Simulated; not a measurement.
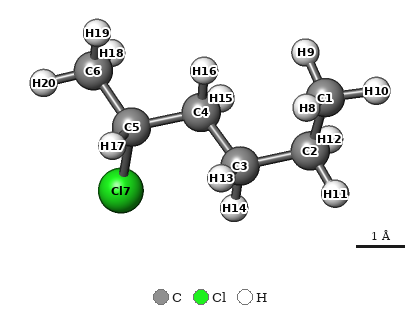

**Figure 1.** The structure as given in the input (ball-and-stick view, seen at a tilt; atoms are numbered from 1 in the order of the input).

# Single-point calculation, with input and output: C6H13Cl

- system: C6H13Cl, SMILES CCCCC(C)Cl
- method: RKS B2GP-PLYP/6-31G

The geometry comes from this level: PBE0-D4/def2-TZVP. Figures and captions count atoms from 1; the log counts them from 0 in places.

**Input**
```yaml
crystal:
  periodic: [false, false, false]
  atoms:
    - {symbol: C, position_ang: [-0.011094, -2.422561, -1.192940]}
    - {symbol: C, position_ang: [0.290674, -2.102808, 0.262441]}
    - {symbol: C, position_ang: [0.780107, -0.680671, 0.502732]}
    - {symbol: C, position_ang: [-0.251281, 0.385026, 0.175700]}
    - {symbol: C, position_ang: [0.201344, 1.805727, 0.442527]}
    - {symbol: C, position_ang: [-0.795159, 2.841608, -0.021888]}
    - {symbol: Cl, position_ang: [0.504553, 2.042111, 2.206828]}
    - {symbol: H, position_ang: [0.863604, -2.238312, -1.824008]}
    - {symbol: H, position_ang: [-0.833108, -1.817604, -1.583120]}
    - {symbol: H, position_ang: [-0.293191, -3.470521, -1.316769]}
    - {symbol: H, position_ang: [1.050197, -2.799253, 0.631625]}
    - {symbol: H, position_ang: [-0.603339, -2.281760, 0.871249]}
    - {symbol: H, position_ang: [1.683844, -0.502453, -0.094133]}
    - {symbol: H, position_ang: [1.076462, -0.573324, 1.549745]}
    - {symbol: H, position_ang: [-1.175494, 0.199496, 0.735251]}
    - {symbol: H, position_ang: [-0.515060, 0.337894, -0.887344]}
    - {symbol: H, position_ang: [1.174525, 1.979580, -0.022343]}
    - {symbol: H, position_ang: [-1.758894, 2.695954, 0.470551]}
    - {symbol: H, position_ang: [-0.942241, 2.750458, -1.101966]}
    - {symbol: H, position_ang: [-0.446431, 3.851403, 0.195865]}
basis:
  gaussian: {orbitals: 6-31G}
hamiltonian: {xc: {name: B2GP-PLYP}}
output: {forces: true}
```

Run on 2 CPU threads, shared host.

Launch command:
```bash
dft run in.yaml --threads 2 --pin off --events-out ev --progress --plain --max-ram 32768MiB --backend cpu
```

**The program's output**
```
Functional definition: B2GP-PLYP
  name "B2GP-PLYP"
  cite "Karton, Tarnopolsky, Lamère, Schatz & Martin, J. Phys. Chem. A 112, 12868 (2008) doi:10.1021/jp801805p"
  cite "Becke, Phys. Rev. A 38, 3098 (1988) doi:10.1103/PhysRevA.38.3098"
  cite "Lee, Yang & Parr, Phys. Rev. B 37, 785 (1988) doi:10.1103/PhysRevB.37.785"
  parameter a = 0.65
  parameter c = 0.36
  exchange = (1 - a)*b88_x + a*exact_x
  correlation = (1 - c)*lyp_c + c*(mp2_os + mp2_ss)
1318 factors; integrals over basis functions are off by at most 1.8e-4 eV
mean field evaluation 1: about -18924.6442 eV, gradient 3.7e1 eV
mean field evaluation 2: about -18924.6275 eV, gradient 3.7e1 eV
mean field evaluation 4: about -18928.2136 eV, gradient 2.1e0 eV
mean field evaluation 8: about -18928.2272 eV, gradient 2.8e-2 eV
mean field evaluation 16: about -18928.2272 eV, gradient 1.3e-6 eV
mean field -18928.22724406 eV, -695.5995212060 hartree, gradient 1.2e-6 eV, S^2 0.000000; 0 other end points of the search recorded, 0 dependent functions left out
11 core orbitals not correlated: weight in the atoms' cores, before any rotation towards them, 1.000 or more for the frozen orbitals, at most 0.000 for the correlated occupied ones
reference -18928.22736354 eV, -695.5995255968 hartree; 22, 22 occupied and 60, 60 virtual orbitals, 1318 factors
second order -18.82135912 eV of doubles, -0.00000000 eV of singles
the calculation of the forces begins
Total energy: -18935.00305283 eV, -695.8485275853 hartree
Atom 0 at    -0.011094    -2.422561    -1.192940 Å, force    -0.095426    -0.109290    -0.436796 eV/Å
Atom 1 at     0.290674    -2.102808     0.262441 Å, force    -0.044443    -0.327776     0.321335 eV/Å
Atom 2 at     0.780107    -0.680671     0.502732 Å, force     0.406392     0.083855     0.179522 eV/Å
Atom 3 at    -0.251281     0.385026     0.175700 Å, force    -0.404416    -0.034053    -0.241339 eV/Å
Atom 4 at     0.201344     1.805727     0.442527 Å, force     0.140029    -0.082409    -1.501428 eV/Å
Atom 5 at    -0.795159     2.841608    -0.021888 Å, force    -0.270554     0.275863    -0.205257 eV/Å
Atom 6 at     0.504553     2.042111     2.206828 Å, force     0.344587     0.300749     1.965059 eV/Å
Atom 7 at     0.863604    -2.238312    -1.824008 Å, force     0.050162     0.007810    -0.028270 eV/Å
Atom 8 at    -0.833108    -1.817604    -1.583120 Å, force    -0.044341     0.030436    -0.016840 eV/Å
Atom 9 at    -0.293191    -3.470521    -1.316769 Å, force    -0.013867    -0.064896    -0.005935 eV/Å
Atom 10 at     1.050197    -2.799253     0.631625 Å, force     0.052334    -0.056739     0.024108 eV/Å
Atom 11 at    -0.603339    -2.281760     0.871249 Å, force    -0.056720    -0.010344     0.041143 eV/Å
Atom 12 at     1.683844    -0.502453    -0.094133 Å, force     0.062856     0.004331    -0.044716 eV/Å
Atom 13 at     1.076462    -0.573324     1.549745 Å, force     0.024311    -0.030275     0.052722 eV/Å
Atom 14 at    -1.175494     0.199496     0.735251 Å, force    -0.046042    -0.030082     0.035494 eV/Å
Atom 15 at    -0.515060     0.337894    -0.887344 Å, force    -0.013708    -0.024648    -0.054210 eV/Å
Atom 16 at     1.174525     1.979580    -0.022343 Å, force    -0.028815    -0.016606    -0.060962 eV/Å
Atom 17 at    -1.758894     2.695954     0.470551 Å, force    -0.044141     0.010515     0.018059 eV/Å
Atom 18 at    -0.942241     2.750458    -1.101966 Å, force    -0.011144     0.017145    -0.038562 eV/Å
Atom 19 at    -0.446431     3.851403     0.195865 Å, force    -0.007054     0.056414    -0.003127 eV/Å
Dipole moment:    -0.101536    -0.111514    -0.471713 e Å
```

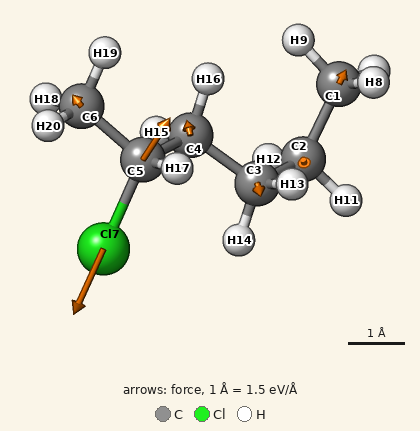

**Figure 2.** Forces on the atoms as orange arrows (ball-and-stick view, seen at a tilt; atoms are numbered from 1 in the order of the input); the smallest are left out. The largest act on Cl7 (2.02 eV/Å); C5 (1.51 eV/Å). The geometry is not a stationary point of this energy.

**Key numbers**

```tsv
quantity	value
outcome	converged
total energy	−18935.0031 eV
mean-field energy	−18928.2274 eV
SCF solution under orbital rotations	stable
largest force (length of the vector)	2.018 eV/Å
dipole moment	2.38 D
wall time	7.5 s (CPU time 14 s)
peak memory	0.85 GiB
```

Hardware used: 2 threads of AMD EPYC 7R13. The machine was shared, and the program was a development build.
